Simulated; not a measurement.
System: GaS (layers cut from the bulk crystal).

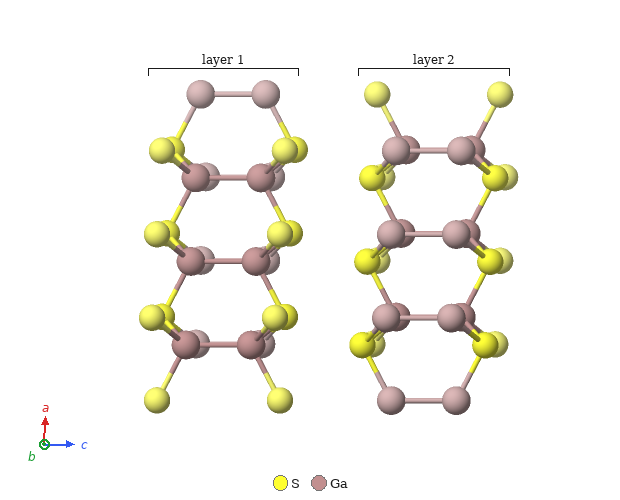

The structure (sulfur yellow, gallium pink). 3×1×1 cells are drawn. Some periodic images of atoms are drawn too.

The cell holds 8 atoms: 4 S and 4 Ga. Cell: a = 3.593 Å, b = 3.593 Å, c = 47.900 Å, α = 90.0°, β = 90.0°, γ = 120.0°. It derives from GaS. Regions: layer 1, 4 atoms (2 S and 2 Ga); layer 2, 4 atoms (2 S and 2 Ga). Vacuum lies along c.

```xyz
8
Lattice="3.5927 0.0000 0.0000 -1.7963 3.1114 0.0000 0.0000 0.0000 47.9000" Properties=species:S:1:pos:R:3
S     1.7963    1.0371   17.7686
Ga    0.0000    2.0742   18.8604
Ga    0.0000    2.0742   21.3098
S     1.7963    1.0371   22.3975
S     0.0000    2.0742   25.5025
Ga    1.7963    1.0371   26.5902
Ga    1.7963    1.0371   29.0396
S     0.0000    2.0742   30.1314
```

The structure was relaxed with PBE-D3(BJ). At the settings of the band run the largest force is still 0.08 eV/Å. The runs that relaxed it are not among those shown.

Gaps computed with an electronic-structure code without a self-energy: PBE 2.08 eV.

**Question.** What gap should G0W0 on PBE give (6×6×1 mesh, 429 empty bands, screening to 50 eV, PAW set soft_1 files)?

About 3.00 eV: on its mesh the run moves the gap from 2.11 eV by +0.92 eV, and the mesh misses the edges by 0.03 eV. Bands and cutoff are finite, so the gap is not at the basis limit. The miss can reach some tenths of an eV and take either sign; the mesh is an error of its own. The mesh in the plane is coarse for a sheet; gap and any exciton binding can still move on denser ones. The many-body steps are scalar-relativistic: spin-orbit coupling is not in them.

Run times and hardware (PBE, GaS, 8 atoms, k-mesh 6×6×1, cutoff 420 eV), all on 4 threads of Arm Neoverse V2, shared host:

| run | empty bands | screening cutoff | frequencies | wall time |
| --- | --- | --- | --- | --- |
| SCF and bands | – | – | – | 9.1 s |
| G0W0 | 429 | 50 eV | contour deformation | 4.3 min |

[Paths, hosts, dates, memory and timing lines, banners, echoed tables and standing remarks are left out of the program output.]

[Logs are printed without paths, hosts, clocks, repeated set-up lines and the standing remarks that a program may print on its own settings, such as how far it seeks lower states.]

[Runs of the session that timed out or met a known fault of the program may be left out.]

[Cells called generated may have been cut or substituted from an entry of the Crystallography Open Database or the Materials Project.]

[Hosts, paths, dates, database ids (printed as entryN), source tags and the programs' standing remarks are cut or masked in the printed files.]
